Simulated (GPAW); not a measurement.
# Near-edge structure at the O K edge of MnO2 (Pyrolusite, P4_2/mnm)

What does one-electron theory with a core hole give for the O K edge of MnO2 (Pyrolusite, P4_2/mnm)?

Main program and level: GPAW 26.7.0; X-ray absorption from dipole matrix elements to empty bands, plane-wave PAW LDA.

## 1. Set-up

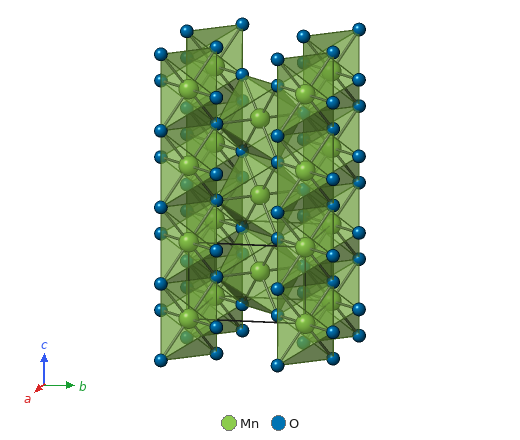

The starting structure, seen slightly off an axis (manganese green, oxygen blue). 1×1×3 cells are drawn. Some periodic images of atoms are drawn too.

Structure file:

```xyz
6
Lattice="4.3983 0.0000 0.0000 0.0000 4.3983 0.0000 0.0000 0.0000 2.8730" Properties=species:S:1:pos:R:3 pbc="T T T"
Mn    2.1991    2.1991    1.4365
Mn    0.0000    0.0000    0.0000
O     3.5413    0.8570    1.4365
O     3.0562    3.0562    0.0000
O     0.8570    3.5413    1.4365
O     1.3421    1.3421    0.0000
```

## 2. The field without a hole

The ground state comes first: it tells whether the system has a gap, which decides how the excited electron is treated.

Input file scf.py:

```python
import numpy as np
from ase import Atoms
from ase.parallel import parprint, paropen
from gpaw import GPAW, PW, FermiDirac, Mixer, MixerDif, setup_paths
from gpaw.test import gen
setup_paths.insert(0, '.')
gen('O', name='nch1s', xcname='LDA', corehole=(1, 0, 0), write_xml=True)
from gpaw.mpi import world
world.barrier()

atoms = Atoms('Mn2O4',
    cell=[[4.3983, 0, 0],
     [0, 4.3983, 0],
     [0, 0, 2.873]],
    scaled_positions=[[0.5, 0.5, 0.5],
     [0, 0, 0],
     [0.80515, 0.19485, 0.5],
     [0.69485, 0.69485, 0],
     [0.19485, 0.80515, 0.5],
     [0.30515, 0.30515, 0]],
    magmoms=[4.0, -4.0, 0.0, 0.0, 0.0, 0.0],
    pbc=True)
atoms.calc = calc = GPAW(legacy_gpaw=True, mode=PW(500, force_complex_dtype=True), xc='LDA', setups={2: 'nch1s'},
    kpts={'size': (6, 6, 9), 'gamma': True}, occupations=FermiDirac(0.05),
    charge=0, mixer=MixerDif(0.05, 8, 50), maxiter=150,
    convergence={'density': 0.0001, 'eigenstates': 1e-6}, txt='scf.txt')
energy = atoms.get_potential_energy() + calc.get_reference_energy()
ef = calc.get_fermi_level()
out = dict(energy=energy, fermi=ef, forces=atoms.get_forces().tolist(), magmoms=atoms.get_magnetic_moments().tolist())
parprint(f'all-electron energy {energy:.4f} eV, Fermi level {ef:.4f} eV')
ev = np.array([[calc.get_eigenvalues(k, s) for k in range(len(calc.get_ibz_k_points()))] for s in range(calc.get_number_of_spins())])
out['homo'], out['lumo'], out['counts'] = ev[ev < ef].max(), ev[ev > ef].min(), sorted(set((ev < ef).sum((0, 2)).tolist()))
out['filled'] = (ev[:, 0] < ef).sum(1).tolist()
import json
with paropen('out.json', 'w') as f:
    json.dump(out, f)
```

Started as:

```
> OMP_NUM_THREADS=1 mpirun -n 4 gpaw python scf.py
```

Numbers of over 12 decimals in the logs are rounded to 6 here.

The log of the run:

```text
Input parameters:
  convergence: {density: 0.0001,
                eigenstates: 1e-06}
  kpts: {gamma: True,
         size: (6, 6, 9)}
  maxiter: 150
  mixer: {backend: pulay,
          beta: 0.05,
          method: difference,
          nmaxold: 8,
          weight: 50}
  mode: {ecut: 500.0,
         force_complex_dtype: True,
         name: pw}
  occupations: {fixmagmom: False,
                name: fermi-dirac,
                width: 0.05}
  setups: {2: nch1s}

Initialize ...

[... PAW data sets ...]

Reference energy: -71022.576221  # eV

Spin-polarized calculation.
Initial magnetic moment: 0.000000

[... convergence settings ...]
Symmetries present (total): 4
  [... symmetry matrices ...]

324 k-points: 6 x 6 x 9 Monkhorst-Pack grid + [1/12,1/12,0.000000]
65 k-points in the irreducible part of the Brillouin zone
       k-points in crystal coordinates                weights
   0:     0.00000000    0.00000000    0.00000000          1/324
   1:     0.00000000    0.00000000    0.11111111          2/324
   2:     0.00000000    0.00000000    0.22222222          2/324
   3:     0.00000000    0.00000000    0.33333333          2/324
   4:     0.00000000    0.00000000    0.44444444          2/324
   5:     0.16666667   -0.16666667    0.00000000          2/324
   6:     0.16666667   -0.16666667    0.11111111          4/324
   7:     0.16666667   -0.16666667    0.22222222          4/324
   8:     0.16666667   -0.16666667    0.33333333          4/324
   9:     0.16666667   -0.16666667    0.44444444          4/324
          ...
  64:     0.50000000    0.50000000    0.44444444          2/324

Wave functions: Plane wave expansion
  Cutoff energy: 500.000 eV
  Number of coefficients (min, max): 1388, 1440
  Pulay-stress correction: 0.000000 eV/Ang^3 (de/decut=0.000000)
  Using FFTW library
  Wavefunction extrapolation:
    Improved wavefunction reuse through dual PAW basis

Occupation numbers: Fermi-Dirac:
  width: 0.0500  # eV

Eigensolver
   Davidson(niter=2)

Densities:
  Coarse grid: 24*24*15 grid
  Fine grid: 48*48*30 grid
  Total Charge: 0.000000

Density mixing:
  Method: difference
  Backend: pulay
  Linear mixing parameter: 0.05
  old densities: 8
  Width of damping distribution: 1.1
  Damping of long wavelength oscillations: 50

[... Hamiltonian set-up ...]
Number of atoms: 6
Number of atomic orbitals: 42
Number of bands in calculation: 37
Number of valence electrons: 54
Bands to converge: occupied

... initialized

Initializing position-dependent things.

Density initialized from atomic densities
Creating initial wave functions:
  37 bands from LCAO basis set

Positions:
   0 Mn     2.199150    2.199150    1.436500    ( 0.0000,  0.0000,  4.0000)
   1 Mn     0.000000    0.000000    0.000000    ( 0.0000,  0.0000, -4.0000)
   2 O      3.541291    0.857009    1.436500    ( 0.0000,  0.0000,  0.0000)
   3 O      3.056159    3.056159    0.000000    ( 0.0000,  0.0000,  0.0000)
   4 O      0.857009    3.541291    1.436500    ( 0.0000,  0.0000,  0.0000)
   5 O      1.342141    1.342141    0.000000    ( 0.0000,  0.0000,  0.0000)

Unit cell:
           periodic     x           y           z      points  spacing
  1. axis:    yes    4.398300    0.000000    0.000000    24     0.1833
  2. axis:    yes    0.000000    4.398300    0.000000    24     0.1833
  3. axis:    yes    0.000000    0.000000    2.873000    15     0.1915

  Lengths:   4.398300   4.398300   2.873000
  Angles:   90.000000  90.000000  90.000000

Effective grid spacing dv^(1/3) = 0.1860

iter:   1   -58.503424                   -0.0000
iter:   2   -56.938617   -1.06  -1.09    -0.0000
iter:   3   -54.247871   -0.86  -1.16    -0.0000
iter:   4   -54.133554   -2.68  -1.56    -0.0000
iter:   5   -55.184184   -1.27  -1.55    -0.0000
iter:   6   -54.139238   -1.94  -1.43    -0.0000
iter:   7   -54.027022   -1.72  -1.94    +0.0001
iter:   8   -53.892346   -2.51  -1.94    +0.0001
iter:   9   -53.891422   -3.85  -2.77    -0.0003
iter:  10   -53.890660c  -4.62  -2.69    -0.0005
iter:  11   -53.894020c  -4.11  -2.82    -0.0006
iter:  12   -53.895699c  -4.87  -3.71    +0.0000
iter:  13   -53.895961c  -5.24  -3.24    +0.0003
iter:  14   -53.896002c  -5.91  -3.06    +0.0004
iter:  15   -53.895683c  -5.41  -2.99    +0.0004
iter:  16   -53.895552c  -5.87  -3.14    +0.0004
iter:  17   -53.895507c  -6.72c -3.34    +0.0009
iter:  18   -53.895597c  -6.61c -3.38    +0.0005
iter:  19   -53.895660c  -6.72c -3.34    +0.0002
iter:  20   -53.895685c  -7.26c -3.34    +0.0001
iter:  21   -53.895667c  -6.99c -3.33    +0.0002
iter:  22   -53.895693c  -5.13  -3.41    +0.0002
iter:  23   -53.895655c  -6.77c -4.26c   +0.0002

Converged after 23 iterations.

Dipole moment: (0.000000, -0.000000, 0.000000) |e|*Ang

Total magnetic moment: (0.000000, 0.000000, 0.000203)
Local magnetic moments:
   0 Mn ( 0.000000,  0.000000,  2.342860)
   1 Mn ( 0.000000,  0.000000, -2.343092)
   2 O  ( 0.000000,  0.000000, -0.033978)
   3 O  ( 0.000000,  0.000000,  0.034141)
   4 O  ( 0.000000,  0.000000, -0.033978)
   5 O  ( 0.000000,  0.000000,  0.034141)

Energy contributions relative to reference atoms: (reference = -71022.576221)

Kinetic:        +17.161859
Potential:      -22.148093
External:        +0.000000
XC:             -49.059521
Entropy (-ST):   -0.014581
Local:           +0.157392
SIC:             +0.000000
--------------------------
Free energy:    -53.902945
Extrapolated:   -53.895655

Spin contamination: 2.570281 electrons
Showing only first 2 kpts
                      Up                     Down
 Kpt  Band  Eigenvalues  Occupancy  Eigenvalues  Occupancy
  0    25      4.75855    1.00000      4.75875    1.00000
  0    26      5.45476    0.99998      5.45519    0.99998
  0    27      5.61510    0.99947      5.61480    0.99947
  0    28      6.10831    0.08960      6.10776    0.09050

  1    25      5.09844    1.00000      5.09884    1.00000
  1    26      5.26832    1.00000      5.26872    1.00000
  1    27      5.78510    0.98441      5.78487    0.98448
  1    28      6.44957    0.00011      6.44918    0.00011

Fermi level: 5.99238

No gap
No difference between direct/indirect transitions

Forces in eV/Ang:
  0 Mn   -0.00000    0.00000    0.00000
  1 Mn    0.00000   -0.00000    0.00000
  2 O    -0.04881    0.04881    0.00000
  3 O     0.04885    0.04885    0.00000
  4 O     0.04881   -0.04881    0.00000
  5 O    -0.04885   -0.04885    0.00000
Scalar-relativistic atomic LDA calculation for O (Oxygen, Z=8)
Core hole in 1s state (1s occupation: 2.0)
300 radial gridpoints.
|------------------------------------------------|
|------------------------------------------------|
[... the atom generator's iteration count ...]

Energy contributions:
-------------------------
Kinetic:      +74.266897
XC:            -7.772280
Potential:   -141.018865
-------------------------
Total:        -74.524248

state      eigenvalue         ekin         rmax
-----------------------------------------------
1s^2.0 :   -18.772897    28.821965        0.130
2s^2.0 :    -0.872866     3.204810        0.874
2p^4.0 :    -0.337925     2.553337        0.813
-----------------------------------------------
(units: Bohr and Hartree)

Generating PAW setup
Kinetic energy of the core from tauc = 57.689706
Cutoffs:
rc(s)=1.300
rc(p)=1.130
rc(d)=1.170
rc(vbar)=1.300
rc(comp)=1.260
rc(nct)=1.300

Kinetic energy of the core states: 57.643930
Charge: 0.0
Core electrons: 2.0
Valence electrons: 6.0
Pseudo-core charge: 0.000776
Shape function alpha=6.299
Pseudo-electron charge 5.666261
state    eigenvalue         norm
--------------------------------
2s(2) :    -0.872866     1.079797
*s    :     0.127134
2p(4) :    -0.337925     0.876472
*p    :     0.662075
*d    :     0.000000
--------------------------------

Diagonalizing with gridspacing h=0.050

state   all-electron     PAW
-------------------------------
2s:      -0.872866    -0.873954
2p:      -0.337925    -0.341740
*d:                    0.050276
*f:                    0.077289
-------------------------------
all-electron energy -71076.4719 eV, Fermi level 5.9924 eV
```

Run time: 37 s. Hardware: 4 MPI ranks of AMD EPYC 9R14 (Zen 4), shared host; peak memory 0.26 GiB; 2.4 min of CPU time.

The mesh shows no gap, so the system is treated as a metal and the core electron is put at the Fermi level (neutral cell).

Site moments (μB): 2.34, -2.34, -0.03, 0.03, -0.03, 0.03.

## 3. Supercell without a hole, the energy reference

The photon energy needs a difference of total energies, so the cell and mesh of the coming hole run are first run without a hole.

scf.py, as its differences from that of step 2:

```diff
@@ -10,16 +10,22 @@
 
-atoms = Atoms('Mn2O4',
-    cell=[[4.3983, 0, 0],
-     [0, 4.3983, 0],
-     [0, 0, 2.873]],
-    scaled_positions=[[0.5, 0.5, 0.5],
+atoms = Atoms('Mn4O8',
+    cell=[[4.3983, 0, 2.873],
+     [0, 4.3983, 2.873],
+     [-4.3983, 0, 2.873]],
+    scaled_positions=[[0.25, 0.5, 0.75],
+     [0.75, 0.5, 0.25],
      [0, 0, 0],
-     [0.80515, 0.19485, 0.5],
-     [0.69485, 0.69485, 0],
-     [0.19485, 0.80515, 0.5],
-     [0.30515, 0.30515, 0]],
-    magmoms=[4.0, -4.0, 0.0, 0.0, 0.0, 0.0],
+     [0.5, 0, 0.5],
+     [0.55515, 0.19485, 0.75],
+     [0.05515, 0.19485, 0.25],
+     [0, 0.69485, 0.30515],
+     [0.5, 0.69485, 0.80515],
+     [0.94485, 0.80515, 0.75],
+     [0.44485, 0.80515, 0.25],
+     [0, 0.30515, 0.69485],
+     [0.5, 0.30515, 0.19485]],
+    magmoms=[4.0, 4.0, -4.0, -4.0, 0.0, 0.0, 0.0, 0.0, 0.0, 0.0, 0.0, 0.0],
     pbc=True)
-atoms.calc = calc = GPAW(legacy_gpaw=True, mode=PW(500, force_complex_dtype=True), xc='LDA', setups={2: 'nch1s'},
-    kpts={'size': (6, 6, 9), 'gamma': True}, occupations=FermiDirac(0.05),
+atoms.calc = calc = GPAW(legacy_gpaw=True, mode=PW(500, force_complex_dtype=True), xc='LDA', setups={4: 'nch1s'},
+    kpts={'size': (4, 4, 4), 'gamma': True}, occupations=FermiDirac(0.1),
     charge=0, mixer=MixerDif(0.05, 8, 50), maxiter=150,
```

The log of the run:

```text
Input parameters:
  convergence: {density: 0.0001,
                eigenstates: 1e-06}
  kpts: {gamma: True,
         size: (4, 4, 4)}
  maxiter: 150
  mixer: {backend: pulay,
          beta: 0.05,
          method: difference,
          nmaxold: 8,
          weight: 50}
  mode: {ecut: 500.0,
         force_complex_dtype: True,
         name: pw}
  occupations: {fixmagmom: False,
                name: fermi-dirac,
[...]
2s(2) :    -0.872866     1.079797
*s    :     0.127134
2p(4) :    -0.337925     0.876472
*p    :     0.662075
*d    :     0.000000
--------------------------------

Diagonalizing with gridspacing h=0.050

state   all-electron     PAW
-------------------------------
2s:      -0.872866    -0.873954
2p:      -0.337925    -0.341740
*d:                    0.050276
*f:                    0.077289
-------------------------------
all-electron energy -142152.9713 eV, Fermi level 6.0052 eV
[key lines of the parts left out:]
Converged after 22 iterations.
Dipole moment: (-0.000002, -0.000000, -0.000003) |e|*Ang
Free energy:   -107.879546
Fermi level: 6.00520
```

It took 63 s on 4 MPI ranks; peak memory 0.39 GiB; 4.2 min of CPU time.

Reference energy: -142152.971 eV with the cores included.

(Continued in part 2 of 3.)

[Banner, clock and machine lines of the logs are left out without a mark of their own.]

[Logs are printed without paths, hosts, clocks, repeated set-up lines and the standing remarks that a program may print on its own settings, such as how far it seeks lower states.]

[Hosts, paths, dates, database ids (printed as entryN), source tags and the programs' standing remarks are cut or masked in the printed files.]

[Lists of maxima count a maximum above −3 eV only where it reaches 4 % of the highest in the window and stands out from its surroundings by 2 % of it (1.5 % where it reaches 55 %); shoulders and weaker maxima are passed over, and of the rest the first, up to two pre-edge ones and the few strongest are named.]
